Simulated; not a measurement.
Single-point calculation, with input and output: La4EuGa15Cu5 (part 1 of 2)

The run: single-point calculation of La4EuGa15Cu5 (25 atoms in the cell). Method and program: DFT PBE, scalar-relativistic, plane waves, PAW, spin-polarised.

The structure derives from an entry of the Crystallography Open Database. It belongs to a series of runs on one base structure; here: search for the state of the open shells. Figures and captions count atoms from 1; the log counts them from 0 in places.

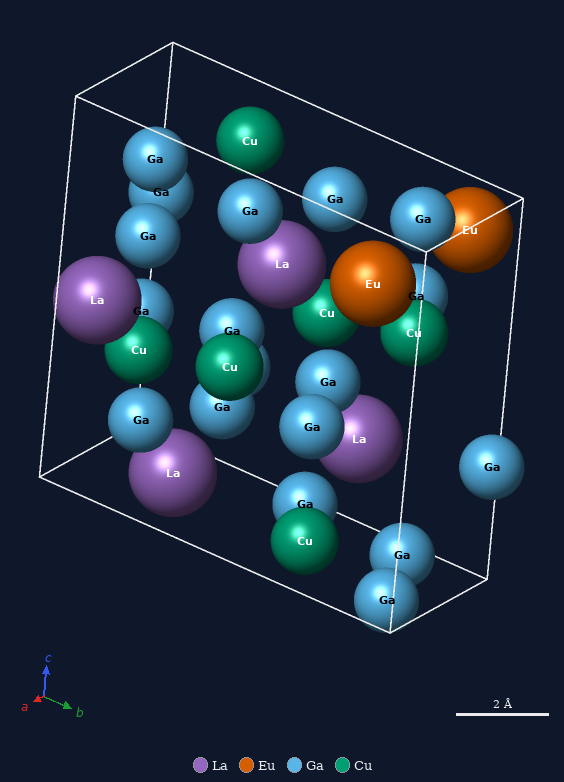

**Figure 1.** The input geometry (spheres-only view of the cell of the calculation, seen slightly off an axis). An atom can appear more than once, as a periodic image.

The input:
```yaml
crystal:
  lattice:
    - [2.1536407281, -6.4609221842, 5.2551382414]
    - [-6.4609221842, -2.1536407281, -5.2551382414]
    - [6.4609221842, 2.1536407281, -5.2551382414]
  atoms:
    - { symbol: La, position: [0.1953033476, 0.6606883196, 0.2572904965] }
    - { symbol: La, position: [0.6047020763, 0.2644820029, 0.0635318126] }
    - { symbol: La, position: [0.3979464821, 0.4563527025, 0.6601190586] }
    - { symbol: La, position: [0.7964435941, 0.0609467202, 0.4605268996] }
    - { symbol: Eu, position: [0.9960890556, 0.8615325341, 0.8597561065], spin: 6.0 }
    - { symbol: Ga, position: [0.8967972194, 0.2086286381, 0.9049204232] }
    - { symbol: Ga, position: [0.3037331398, 0.8067048784, 0.7076390832] }
    - { symbol: Ga, position: [0.1023041266, 0.0093850412, 0.3127339793] }
    - { symbol: Ga, position: [0.5001315467, 0.6078617268, 0.1067916321] }
    - { symbol: Ga, position: [0.7002036133, 0.4130641696, 0.5107170211] }
    - { symbol: Ga, position: [0.3052162739, 0.3069073925, 0.2125764237] }
    - { symbol: Ga, position: [0.7030117122, 0.9071486796, 0.0058674631] }
    - { symbol: Ga, position: [0.496238348, 0.1071720003, 0.6062159929] }
    - { symbol: Ga, position: [0.8977849866, 0.7067770969, 0.4072950896] }
    - { symbol: Ga, position: [0.1021858314, 0.5097950014, 0.8111713989] }
    - { symbol: Ga, position: [0.2048316853, 0.0586095248, 0.6594203075] }
    - { symbol: Ga, position: [0.6005508995, 0.6641199218, 0.4650949898] }
    - { symbol: Ga, position: [0.4012453682, 0.8622140175, 0.0629275648] }
    - { symbol: Ga, position: [0.8012964983, 0.457550778, 0.8573884331] }
    - { symbol: Ga, position: [0.9977853107, 0.2612936639, 0.2563751701] }
    - { symbol: Cu, position: [0.0035087782, 0.4923010008, 0.4914705224] }
    - { symbol: Cu, position: [0.3950002637, 0.0859253835, 0.2838213993] }
    - { symbol: Cu, position: [0.1987110867, 0.2876170968, 0.8882112386] }
    - { symbol: Cu, position: [0.603309319, 0.8883887051, 0.6871837403] }
    - { symbol: Cu, position: [0.8004922293, 0.6922448987, 0.0881185608] }
basis:
  ecutwfc: 420
kpoints:
  mp_grid: { grid: [1, 1, 1], shift: [0.0, 0.0, 0.0] }
hamiltonian:
  xc: pbe
scf:
  occupations: { method: gaussian, width: 0.05 }
output:
  forces: true
  stress: true
  eigenvalues: true
  populations: true
  hubbard: { sites: [{ species: Eu, l: f }] }
magnetization:
  spin_polarized: true
```

Launch command:
```bash
dft run input.yaml --threads 8 --pin off --max-ram 14336MiB --backend cpu --events-out ev --progress --plain --runs-dir out
```

The program's output:
```
Warning: where an SCF of this run starts from atoms to list the orders of its open shells, Eu (site 4, from 0) starts with 6.32 μB on its 4f shell, in the place of the 6.00 μB that the deck gives it: an open f shell starts with all that it can hold by Hund's first rule. To start from spheres of the given moment, type scf.initial_density.shell_occupations: []
La: projections on atomic orbitals take those of the free atom [Kr 4d10] 4f0 5s2 5p6 5d1 6s2, of charge +0.00 (hamiltonian.pseudopotentials.projection_atoms); the dataset's partial waves leave at most 1.9e-5 of an orbital's norm unspanned inside its sphere
Eu: projections on atomic orbitals take those of the free atom [Kr 4d10] 4f7 5s2 5p6 5d0 6s2, of charge +0.00 (hamiltonian.pseudopotentials.projection_atoms); the dataset's partial waves leave at most 1.0e-3 of an orbital's norm unspanned inside its sphere
Engine: dft, aarch64-unknown-linux-gnu
Pseudopotentials: kind: paw
Pseudopotential: La, paw, valence charge 11, recommended cutoff 420 eV (normal), La.paw
Pseudopotential: Eu, paw, valence charge 17, recommended cutoff 420 eV (normal), Eu.paw
Pseudopotential: Ga, paw, valence charge 13, recommended cutoff 420 eV (normal), Ga.paw
Pseudopotential: Cu, paw, valence charge 19, recommended cutoff 420 eV (normal), Cu.paw
Functional definition: PBE
  parameter kappa = 0.804
  parameter beta = 0.06672455060314922
  exchange = pbe_x(kappa = kappa, mu = beta*pi^2/3)
  correlation = pbe_c(beta = beta)
Crystal: 25 atoms, lattice volume = 487.484 Å³
Basis set: ecut = 420 eV, 9525 PW (Γ), exchange–correlation on 120×120×120 points (8 copies of the dense FFT grid, shifted against one another)
Bands: 215, of which v1, the nominal top of the filled ones, is band 176 counted from 1 (175 counted from 0)
Symmetry: 1 space group operations
Space group: P1 (ITA 1), of the structure as read, at distance tolerance 7.9e-5 Å
Magnetic group: BNS 1.1 (UNI 1), of the structure as read, at distance tolerance 7.9e-5 Å
k-points: 1
Non-local potential: La, projectors of the file, l = 0: 3, l = 1: 2, l = 2: 2, l = 3: 3
Non-local potential: Eu, projectors of the file, l = 0: 3, l = 1: 2, l = 2: 2, l = 3: 3
Non-local potential: Ga, projectors of the file, l = 0: 2, l = 1: 2, l = 2: 3, l = 3: 1
Non-local potential: Cu, projectors of the file, l = 0: 3, l = 1: 2, l = 2: 3, l = 3: 1
PAW form: soft (Blöchl's): semilocal exchange-correlation on the pseudo side does not see the compensation charge
PAW one-centre angular grid: La, 590 points (default); XC on 64 Gauss nodes
PAW one-centre angular grid: Eu, 590 points (default); XC on 64 Gauss nodes
PAW one-centre angular grid: Ga, 590 points (default); XC on 64 Gauss nodes
PAW one-centre angular grid: Cu, 590 points (default); XC on 64 Gauss nodes
Initial density: superposition of atomic densities (chi_scale 0.1, normalization cell, long waves kept (reshape's long-wave potential 0.02 eV rms))
Starting moments: Σ|m| = 6 μB on 1 of 25 sites
Initial wavefunctions: pseudopotential atomic-orbital guess
Functional: x = pbe(κ = 0.804, μ = 0.2195149727645171), c = pbe(β = 0.06672455060314922)
SCF iter   1: F=—  HF=-123696.126780 eV  |F-HF|=—  |Δ(HF+E_count)|=         —  Δρ=3.17e-1 (↑3.17e-1 ↓3.17e-1)  dr2=2.11e3  dr2_m=2.29e-1  M=5.931 μB ∫|m|=7.264 μB  β_m=0.30  ethr=3.10e-3  ⟨swp⟩=6.0  Hψ=1410  notcnv=0
Mixer restart at iter 1: flushing history
preconditioner: auto → Kerker (q_TF=auto, 2.583 Å⁻¹)  [metal: Δε(μ)=0.008 eV  Ē_g=10.308 eV  σ=0.050 eV  W_gap=0.09  n_scr=144 (ndim 8)  ℏωp=29.2 eV  f_vac=0.000  D(μ)=81.23/eV (n_scr^D=1364)]
spin=Collinear: Kerker preconditioning applied to the charge; magnetization (m = ρ↑ − ρ↓) channel mixes plain (no charge-response kernel on spin).
SCF iter   2: F=—  HF=-123764.582128 eV  |F-HF|=—  |Δ(HF+E_count)|=    6.85e1  Δρ=1.49e-1 (↑1.49e-1 ↓1.49e-1)  dr2=2.52e2  dr2_m=6.13e-2  M=6.370 μB ∫|m|=7.129 μB  β_m=0.25  ethr=3.10e-3  ⟨swp⟩=11.0  Hψ=2080  notcnv=0  defer=33
SCF iter   3: F=—  HF=-123675.602283 eV  |F-HF|=—  |Δ(HF+E_count)|=    8.90e1  Δρ=8.33e-2 (↑8.33e-2 ↓8.33e-2)  dr2=9.09e1  dr2_m=5.44e-2  M=6.497 μB ∫|m|=7.261 μB  β_m=0.45  ethr=3.10e-3  ⟨swp⟩=3.5  Hψ=1013  notcnv=0  defer=57
SCF iter   4: F=—  HF=-123653.900866 eV  |F-HF|=—  |Δ(HF+E_count)|=    2.17e1  Δρ=2.18e-2 (↑2.16e-2 ↓2.18e-2)  dr2=1.01e1  dr2_m=3.51e-2  M=6.973 μB ∫|m|=7.574 μB  β_m=0.72  ethr=3.10e-3  ⟨swp⟩=4.0  Hψ=998  notcnv=0  defer=57
SCF iter   5: F=—  HF=-123654.820313 eV  |F-HF|=—  |Δ(HF+E_count)|=   9.19e-1  Δρ=3.73e-2 (↑3.71e-2 ↓3.73e-2)  dr2=1.92e1  dr2_m=6.63e-3  M=7.752 μB ∫|m|=8.242 μB  β_m=0.58  ethr=2.89e-3  ⟨swp⟩=5.0  Hψ=895  notcnv=0  defer=57
SCF iter   6: F=—  HF=-123652.383364 eV  |F-HF|=—  |Δ(HF+E_count)|=    2.44e0  Δρ=2.16e-2 (↑2.16e-2 ↓2.10e-2)  dr2=6.88e0  dr2_m=5.86e-3  M=8.037 μB ∫|m|=8.510 μB  β_m=0.46  ethr=2.89e-3  ⟨swp⟩=2.0  Hψ=861  notcnv=0  defer=57
SCF iter   7: F=—  HF=-123651.740805 eV  |F-HF|=—  |Δ(HF+E_count)|=   6.43e-1  Δρ=1.39e-2 (↑1.39e-2 ↓1.32e-2)  dr2=3.14e0  dr2_m=6.50e-3  M=8.115 μB ∫|m|=8.550 μB  β_m=0.73  ethr=1.96e-3  ⟨swp⟩=2.0  Hψ=577  notcnv=0  defer=57
SCF iter   8: F=—  HF=-123651.360941 eV  |F-HF|=—  |Δ(HF+E_count)|=   3.80e-1  Δρ=4.48e-3 (↑3.71e-3 ↓4.48e-3)  dr2=2.23e-1  dr2_m=3.36e-3  M=8.557 μB ∫|m|=8.957 μB  β_m=0.87  ethr=8.95e-4  ⟨swp⟩=5.5  Hψ=573  notcnv=0  defer=57
SCF iter   9: F=—  HF=-123651.394687 eV  |F-HF|=—  |Δ(HF+E_count)|=         —  Δρ=4.89e-3 (↑4.79e-3 ↓4.89e-3)  dr2=2.94e-1  dr2_m=1.83e-3  M=8.722 μB ∫|m|=9.129 μB  β_m=0.87  ethr=6.35e-5  ⟨swp⟩=5.5  Hψ=1059  notcnv=0  defer=58
Mixer restart at iter 9: flushing history
SCF iter  10: F=—  HF=-123651.699555 eV  |F-HF|=—  |Δ(HF+E_count)|=         —  Δρ=1.15e-2 (↑1.11e-2 ↓1.15e-2)  dr2=1.55e0  dr2_m=6.28e-4  M=8.788 μB ∫|m|=9.202 μB  β_m=0.87  ethr=6.35e-5  ⟨swp⟩=8.0  Hψ=1416  notcnv=0  defer=58
Mixer restart at iter 10: flushing history
SCF iter  11: F=—  HF=-123653.296908 eV  |F-HF|=—  |Δ(HF+E_count)|=    1.60e0  Δρ=3.12e-2 (↑3.12e-2 ↓3.01e-2)  dr2=1.17e1  dr2_m=5.76e-3  M=8.801 μB ∫|m|=9.222 μB  β_m=0.55  ethr=6.35e-5  ⟨swp⟩=8.0  Hψ=1641  notcnv=0  defer=59  recentre
SCF iter  12: F=—  HF=-123651.342226 eV  |F-HF|=—  |Δ(HF+E_count)|=    1.95e0  Δρ=1.85e-3 (↑1.85e-3 ↓1.41e-3)  dr2=3.53e-2  dr2_m=3.88e-4  M=8.821 μB ∫|m|=9.244 μB  β_m=0.45  ethr=6.35e-5  ⟨swp⟩=6.5  Hψ=1373  notcnv=0  defer=58
preconditioner: auto → Resta (q_TF=auto, 2.583 Å⁻¹)  ε∞=6.8  [insulator: Δε(μ)=0.060 eV  Ē_g=12.141 eV  σ=0.050 eV  W_gap=0.59  n_scr=144 (ndim 8)  ℏωp=29.2 eV  f_vac=0.000  D(μ)=23.24/eV (n_scr^D=200)  ε∞_Penn≈6.8]
spin=Collinear: Resta preconditioning applied to the charge; magnetization (m = ρ↑ − ρ↓) channel mixes plain (no charge-response kernel on spin).
SCF iter  13: F=—  HF=-123651.340773 eV  |F-HF|=—  |Δ(HF+E_count)|=   1.45e-3  Δρ=6.29e-4 (↑6.29e-4 ↓3.68e-4)  dr2=3.98e-3  dr2_m=2.44e-4  M=8.824 μB ∫|m|=9.250 μB  β_m=0.53  ethr=1.01e-5  ⟨swp⟩=3.5  Hψ=868  notcnv=0  defer=58
SCF iter  14: F=—  HF=-123651.341387 eV  |F-HF|=—  |Δ(HF+E_count)|=   6.15e-4  Δρ=5.38e-4 (↑5.38e-4 ↓3.59e-4)  dr2=3.21e-3  dr2_m=9.47e-5  M=8.832 μB ∫|m|=9.263 μB  β_m=0.67  ethr=1.13e-6  ⟨swp⟩=2.0  Hψ=786  notcnv=0  defer=57
SCF iter  15: F=—  HF=-123651.341651 eV  |F-HF|=—  |Δ(HF+E_count)|=   2.64e-4  Δρ=1.96e-4 (↑1.96e-4 ↓1.47e-4)  dr2=3.33e-4  dr2_m=1.72e-5  M=8.851 μB ∫|m|=9.295 μB  β_m=0.56  ethr=9.16e-7  ⟨swp⟩=2.0  Hψ=785  notcnv=0  defer=57
SCF iter  16: F=—  HF=-123651.341688 eV  |F-HF|=—  |Δ(HF+E_count)|=   3.66e-5  Δρ=1.11e-4 (↑1.11e-4 ↓9.41e-5)  dr2=1.19e-4  dr2_m=5.79e-6  M=8.852 μB ∫|m|=9.297 μB  β_m=0.76  ethr=9.48e-8  ⟨swp⟩=2.0  Hψ=761  notcnv=0  defer=57
SCF iter  17: F=—  HF=-123651.341780 eV  |F-HF|=—  |Δ(HF+E_count)|=   9.20e-5  Δρ=1.40e-4 (↑1.40e-4 ↓1.34e-4)  dr2=2.50e-4  dr2_m=2.02e-6  M=8.856 μB ∫|m|=9.305 μB  β_m=0.58  ethr=3.40e-8  ⟨swp⟩=2.0  Hψ=782  notcnv=0  defer=57
SCF iter  18: F=—  HF=-123651.341764 eV  |F-HF|=—  |Δ(HF+E_count)|=   1.52e-5  Δρ=7.68e-5 (↑7.68e-5 ↓6.14e-5)  dr2=7.75e-5  dr2_m=1.09e-6  M=8.859 μB ∫|m|=9.310 μB  β_m=0.58  ethr=3.40e-8  ⟨swp⟩=2.0  Hψ=782  notcnv=0  defer=57
SCF iter  19: F=—  HF=-123651.341204 eV  |F-HF|=—  |Δ(HF+E_count)|=   5.60e-4  Δρ=1.74e-5 (↑1.64e-5 ↓1.74e-5)  dr2=2.55e-6  dr2_m=2.26e-7  M=8.861 μB ∫|m|=9.313 μB  β_m=0.52  ethr=2.21e-8  ⟨swp⟩=2.0  Hψ=760  notcnv=0  defer=57
SCF iter  20: F=—  HF=-123651.341205 eV  |F-HF|=—  |Δ(HF+E_count)|=   5.74e-7  Δρ=1.08e-5 (↑7.73e-6 ↓1.08e-5)  dr2=8.69e-7  dr2_m=8.77e-8  M=8.861 μB ∫|m|=9.313 μB  β_m=0.60  ethr=7.27e-10  ⟨swp⟩=2.5  Hψ=783  notcnv=0  defer=57
SCF iter  21: F=—  HF=-123651.341205 eV  |F-HF|=—  |Δ(HF+E_count)|=   7.56e-7  Δρ=4.92e-6 (↑4.15e-6 ↓4.92e-6)  dr2=2.47e-7  dr2_m=4.47e-8  M=8.861 μB ∫|m|=9.314 μB  β_m=0.69  ethr=2.48e-10  ⟨swp⟩=2.0  Hψ=776  notcnv=0  defer=57
SCF iter  22: F=—  HF=-123651.341206 eV  |F-HF|=—  |Δ(HF+E_count)|=   1.62e-7  Δρ=5.59e-6 (↑4.72e-6 ↓5.59e-6)  dr2=3.36e-7  dr2_m=1.29e-8  M=8.862 μB ∫|m|=9.315 μB  β_m=0.58  ethr=7.02e-11  ⟨swp⟩=2.0  Hψ=783  notcnv=0  defer=57
SCF iter  23: F=—  HF=-123651.341206 eV  |F-HF|=—  |Δ(HF+E_count)|=   2.75e-8  Δρ=1.90e-6 (↑1.70e-6 ↓1.90e-6)  dr2=4.16e-8  dr2_m=5.14e-9  M=8.862 μB ∫|m|=9.315 μB  β_m=0.76  ethr=7.02e-11  ⟨swp⟩=2.0  Hψ=782  notcnv=0  defer=57
SCF iter  24: F=—  HF=-123651.341206 eV  |F-HF|=—  |Δ(HF+E_count)|=   5.57e-8  Δρ=3.96e-6 (↑3.96e-6 ↓3.95e-6)  dr2=2.19e-7  dr2_m=3.15e-9  M=8.862 μB ∫|m|=9.315 μB  β_m=0.54  ethr=1.19e-11  ⟨swp⟩=2.0  Hψ=782  notcnv=0  defer=57  recentre
SCF iter  25: F=-123651.341206 eV  HF=-123651.341206 eV  |F-HF|=5.38e-10  |Δ(HF+E_count)|=   2.64e-8  Δρ=8.88e-7 (↑5.86e-7 ↓8.88e-7)  dr2=6.20e-9  dr2_m=1.12e-9  M=8.862 μB ∫|m|=9.315 μB  ethr=1.19e-11  ⟨swp⟩=13.0  Hψ=2434  notcnv=0
SCF 1 converged in 25 iterations: F = -123651.341206 eV  dr2 = 6.20e-9
  greatest PAW one-centre occupation: 1.000 electrons in one spin orbital (limit 2), on the Cu atom at site 22 (counted from 0), in its partial waves of l = 0
```

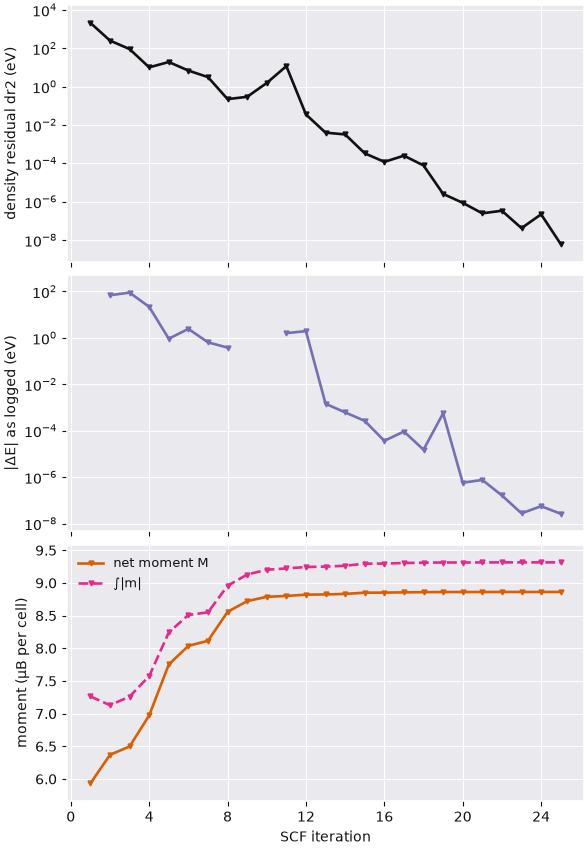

**Figure 2.** Convergence of the self-consistent field: density residual dr2, size of the energy change and magnetic moment against the SCF iteration. The residual falls unevenly and jumps up by a factor of two or more 4 times on the way down. The net moment goes from 5.9 to 8.9 μB per cell.

```
SCF converged after 25 iterations
Magnetization: 8.8617 μB (179.9308 up, 171.0692 down)
Absolute magnetization: 9.3598 μB (∫|ρ↑−ρ↓|, with the PAW one-centre terms)
Spin contamination: 0.4502 ħ² per cell (⟨S²⟩ above its minimum at these occupations)
Per-site moments (μB) at R_I (Å): [(0.041037007742333646, 1.3175986807437232), (0.04947392735290839, 1.3104176680686954), (0.0455733766913947, 1.3177953882164373), (0.03510808380951681, 1.3171278505692103), (6.738620427247534, 1.3127436374138934), (0.016055098374559106, 1.0215676576476656), (0.04032050805508223, 1.0182590677044898), (0.011395401808735396, 1.0227962371085795), (0.049621069028249, 1.0269165622857164), (0.03408412076859686, 1.0396019562666012), (0.014929860130239095, 1.0035791147580508), (0.01446056561643493, 1.0103213933165507), (0.03298796767264174, 1.0357329411042122), (0.03198423063526461, 1.0266020036278658), (0.03127553278706933, 1.0269169749747133), (0.00831557628717257, 1.0058052607128558), (0.012546426956949257, 0.9616602761950179), (0.015358658013564876, 0.9775177861776693), (0.007959577976541218, 1.0107281905777619), (0.013602362388304083, 0.9981801238629784), (0.02253586802961694, 0.9981801238629784), (0.04559091925576604, 0.9775177861776693), (0.05183502838690677, 1.0058052607128558), (0.04771879629766222, 0.9616602761950179), (0.04770175304693122, 1.0103213933165507)]
Free energy (F): -123651.341206 eV
Harris-Foulkes:  -123651.341206 eV  (|F-HF|=5.38e-10)
Internal energy: -123651.313836 eV  (E = F + TS)
E sigma→0 (E₀):  -123651.327521 eV
Entropy (-TS):   -0.027369 eV (-1.095 meV/atom)
Fermi energy:    11.271378 eV
--- Per-component energies (eV) ---
  E_band       = -2539.936908
  E_kinetic    = 4358.430935
  E_local      = -58174.670754  (includes V_loc(G=0)·N_el)
  E_nonlocal   = 9109.697160
  E_hartree    = 26613.322820
  E_xc         = -2235.254214
  E_vxc        = -2261.290652  (∫ρ·V_xc dr)
  E_paw        = -66138.915285  (= ΣΔE_a)
  E_vpaw       = -8798.750182  (= ΣTr[D̂ρ^β])
  E_aug_tail   = -0.000166  (compensation charges beyond the density's cutoff)
  E_ewald      = -37183.924333
  E_smearing   = -0.027369  (= −TS)
  E_closure    = 0.000000  (closes the sum)
  Σ components = -123651.341206   (vs F -123651.341206, Δ=0.00e0)
```

Time and hardware: the PBE single point behind this (25 atoms in its input) took 11 s (wall time) on 8 threads of Arm Neoverse V1, with a peak memory of 1.1 GiB. The host was shared, so the time is rough. The program was a development build.
